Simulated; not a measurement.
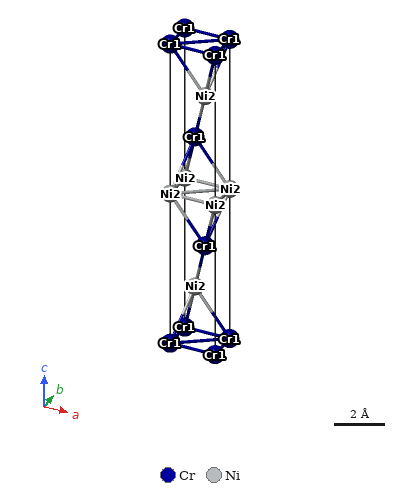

*The structure as given in the input (ball-and-stick view of the cell 3 times as large as that of the calculation, set on its symmetry axes, seen at an oblique angle; atoms are numbered from 1 in the order of the input).*

Near neighbours in the crystal (not all of them lie inside the picture): Cr has 6 Cr at 2.49 Å and 6 Ni at 2.52 Å; Ni has 6 Cr at 2.52 Å and 6 Ni at 2.49 Å.

# Single-point calculation, with input and output: CrNi

- system: CrNi (2 atoms in the cell)
- method: DFT LDA, scalar-relativistic, plane waves, PAW, no spin polarisation

The structure derives from a Materials Project entry. It belongs to a series of runs on one base structure; here: input drawn at random. Figures and captions count atoms from 1; the log counts them from 0 in places.

## The input
```yaml
crystal:
  lattice:
    - [1.2444927944, 0.7185082499, 4.1478027932]
    - [-1.2444927944, 0.7185082499, 4.1478027932]
    - [0.0, -1.4370164998, 4.1478027932]
  atoms:
    - { symbol: Cr, position: [0.0, 0.0, 0.0] }
    - { symbol: Ni, position: [0.5, 0.5, 0.5] }
basis:
  ecutwfc: 420
kpoints:
  mp_grid: { grid: [6, 6, 6] }
hamiltonian:
  xc: pw92
scf:
  occupations: { method: gaussian, width: 0.1 }
output:
  forces: true
  stress: true
  eigenvalues: true
```

Run on 1 thread of an x86-64 CPU, shared host.

Run as:
```bash
dft run input.yaml --threads 1 --pin off --max-ram 1331MiB --backend cpu --events-out ev --progress --plain --runs-dir out
```

## What the program printed
```
basis.fft_grid_basis auto: the FFT boxes are laid along the combinations [[1, 0, -1], [0, 1, -1], [0, 0, 1]] of the cell's own vectors, 2.489, 2.489 and 4.390 Å long. The dense box has 18×18×30 points. Along the cell's own vectors, as sized, it would have 30×30×30, 2.78 times as many. Of the 12 symmetry operations that the crystal satisfies within crystal.symmetry.tolerance (time reversal apart; of a slab, those that keep its plane) the dense box along the cell's own vectors carries 12, and the one as laid loses 8 of those. basis.fft_grid_basis: typed keeps the cell's own vectors: state it where this run's energies or levels are differenced outside the engine with another run's, or held beside a run that keeps those vectors.
Engine: dft, x86_64-unknown-linux-gnu
Pseudopotentials: kind: paw
Pseudopotential: Cr, paw, valence charge 14, recommended cutoff 420 eV (normal), Cr.paw
Pseudopotential: Ni, paw, valence charge 18, recommended cutoff 420 eV (normal), Ni.paw
Functional definition: SPW92
  exchange = slater_x
  correlation = pw_c
Crystal: 2 atoms, lattice volume = 22.253 Å³
Basis set: ecut = 420 eV, 421 PW (Γ), FFT grids on a1−a3, a2−a3, a3
Bands: 20, of which v1, the nominal top of the filled ones, is band 16 counted from 1 (15 counted from 0)
Symmetry: 12 space group operations
Space group: R-3m (ITA 166), of the structure as read, at distance tolerance 2.8e-5 Å
k-points: 32 of 216
Non-local potential: Cr, projectors of the file, l = 0: 3, l = 1: 2, l = 2: 3, l = 3: 1
Non-local potential: Ni, projectors of the file, l = 0: 3, l = 1: 2, l = 2: 3, l = 3: 1
PAW form: soft (Blöchl's): semilocal exchange-correlation on the pseudo side does not see the compensation charge
PAW frozen core: Cr, regenerated for the run's functional, and the local potential with it (the file was generated under x = pbe(κ = 0.804, μ = 0.2195149727645171), c = pbe(β = 0.06672455060314922))
PAW frozen core: Ni, regenerated for the run's functional, and the local potential with it (the file was generated under x = pbe(κ = 0.804, μ = 0.2195149727645171), c = pbe(β = 0.06672455060314922))
PAW one-centre angular grid: Cr, 590 points (default); XC on 64 Gauss nodes
PAW one-centre angular grid: Ni, 590 points (default); XC on 64 Gauss nodes
Initial density: superposition of atomic densities (neutral atoms: chi_scale 0, normalization atom), corrected by the library's trained network
Initial wavefunctions: pseudopotential atomic-orbital guess
Functional: x = slater, c = lda
SCF iter   1: F=—  HF=-9096.146761 eV  |F-HF|=—  |Δ(HF+E_count)|=         —  Δρ=3.94e-2  dr2=2.50e-1  ethr=1.77e-3  ⟨swp⟩=3.6  Hψ=2325  notcnv=0
preconditioner: auto → none  [metal: Δε(μ)=0.062 eV  Ē_g=4.535 eV  σ=0.100 eV  W_gap=0.31  n_scr=2 (ndim 8)  ℏωp=31.5 eV  f_vac=0.000  D(μ)=2.35/eV (n_scr^D=28)  sad-step TF]
SCF iter   2: F=—  HF=-9096.130540 eV  |F-HF|=—  |Δ(HF+E_count)|=   1.62e-2  Δρ=1.62e-2  dr2=5.33e-2  ethr=7.81e-4  ⟨swp⟩=2.0  Hψ=1000  notcnv=0
SCF iter   3: F=—  HF=-9096.127469 eV  |F-HF|=—  |Δ(HF+E_count)|=   3.07e-3  Δρ=3.91e-3  dr2=2.15e-3  ethr=1.66e-4  ⟨swp⟩=1.0  Hψ=640  notcnv=0
SCF iter   4: F=—  HF=-9096.127302 eV  |F-HF|=—  |Δ(HF+E_count)|=   1.67e-4  Δρ=6.06e-4  dr2=3.40e-5  ethr=6.73e-6  ⟨swp⟩=2.5  Hψ=896  notcnv=0
SCF iter   5: F=—  HF=-9096.127293 eV  |F-HF|=—  |Δ(HF+E_count)|=   8.40e-6  Δρ=1.57e-4  dr2=1.29e-6  ethr=1.06e-7  ⟨swp⟩=2.3  Hψ=1132  notcnv=0
SCF iter   6: F=—  HF=-9096.127294 eV  |F-HF|=—  |Δ(HF+E_count)|=   1.05e-6  Δρ=3.15e-5  dr2=1.32e-7  ethr=3.13e-10  ⟨swp⟩=5.9  Hψ=3063  notcnv=0
SCF iter   7: F=-9096.127294 eV  HF=-9096.127294 eV  |F-HF|=1.26e-9  |Δ(HF+E_count)|=   4.12e-8  Δρ=5.74e-6  dr2=3.01e-9  ethr=3.13e-10  ⟨swp⟩=4.0  Hψ=2133  notcnv=0
SCF 1 converged in 7 iterations: F = -9096.127294 eV  dr2 = 3.01e-9
  greatest PAW one-centre occupation: 1.001 electrons in one spin orbital (limit 2), on the Ni atom at site 1 (counted from 0), in its partial waves of l = 1
SCF converged after 7 iterations
Free energy (F): -9096.127294 eV
Harris-Foulkes:  -9096.127294 eV  (|F-HF|=1.26e-9)
Internal energy: -9096.113486 eV  (E = F + TS)
E sigma→0 (E₀):  -9096.120390 eV
Entropy (-TS):   -0.013808 eV (-6.904 meV/atom)
Fermi energy:    18.687616 eV
--- Per-component energies (eV) ---
  E_band       = -426.971648
  E_kinetic    = 627.198916
  E_local      = -4719.732889  (includes V_loc(G=0)·N_el)
  E_nonlocal   = 719.498554
  E_hartree    = 1998.357368
  E_xc         = -224.133275
  E_vxc        = -288.514623  (∫ρ·V_xc dr)
  E_paw        = -2701.969142  (= ΣΔE_a)
  E_vpaw       = -762.134215  (= ΣTr[D̂ρ^β])
  E_aug_tail   = 0.000769  (compensation charges beyond the density's cutoff)
  E_ewald      = -4796.133031
  E_core_change = 0.799245  (= ΣΔE_core)
  E_smearing   = -0.013808  (= −TS)
  E_closure    = -0.000000  (closes the sum)
  Σ components = -9096.127294   (vs F -9096.127294, Δ=0.00e0)
--- Forces (eV/Å), atoms counted from 1 ---
  atom   1  Cr    -0.00000000     0.00000000    -0.00000000
  atom   2  Ni    -0.00000000     0.00000000     0.00000000
  max |Σ_I F_I| component: 7.78e-29 eV/Å
--- Stress (GPa, compression-positive) ---
      -17.185348       0.000000      -0.000000
        0.000000     -17.185348       0.000000
       -0.000000       0.000000     -11.808036
  P = ⅓ Tr σ = -15.3929 GPa (-153.929 kbar)
--- Band table (eV; the first three rows and the last of 32) ---
  k-point 0: bands = ["-84.0329", "-52.3913", "-45.0252", "-44.6658", "-44.6658", "-24.1859", "-23.5283", "-23.5283", "10.0159", "13.9805", "16.5019", "16.5019", "16.8042", "17.0727", "17.0727", "18.4906", "18.6363", "18.6363", "20.2830", "20.2830"]
  k-point 1: bands = ["-84.0271", "-52.3503", "-45.0193", "-44.7088", "-44.6764", "-24.1538", "-23.7467", "-23.5779", "11.0172", "14.6202", "16.1221", "16.3282", "16.8688", "17.0379", "17.1472", "17.6168", "18.3591", "19.1705", "20.0704", "22.1890"]
  k-point 2: bands = ["-84.0155", "-52.2675", "-45.0076", "-44.7945", "-44.6976", "-24.1723", "-24.0890", "-23.6758", "13.4052", "15.2573", "15.3671", "15.9745", "16.4060", "17.1024", "17.2468", "17.7833", "19.2217", "19.6041", "20.5513", "24.6467"]
  k-point 31: bands = ["-84.0329", "-52.3924", "-45.0223", "-44.6658", "-44.6658", "-24.1946", "-23.5286", "-23.5286", "11.7612", "12.7814", "15.8433", "16.6071", "16.6071", "16.9637", "17.4429", "17.4429", "18.2964", "18.2964", "20.0046", "20.0046"]
```

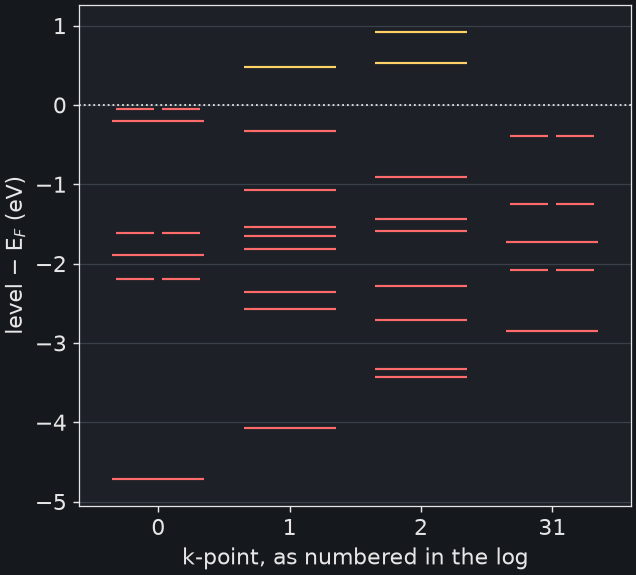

*Kohn–Sham levels near the Fermi level (dotted) at the few k-points that the log prints; levels within 0.02 eV of each other stand side by side.*

The system is metallic on the full mesh.

## Key numbers

- outcome: converged
- space group (tolerance 0.01 Å): R-3m (166)
- electrons treated: 32
- free energy: −9096.1273 eV
- Fermi energy: 18.688 eV
- gap on the k-point mesh: none (metallic)
- pressure: −15.39 GPa
- largest force (length of the vector): under 0.001 eV/Å
- wall time: 2.3 s
- peak memory: 0.31 GiB

## Remarks

The k-point mesh is coarse (a preliminary or cheap run), so energies and forces are approximate. The run has no spin polarisation, so a magnetic state may lie lower.
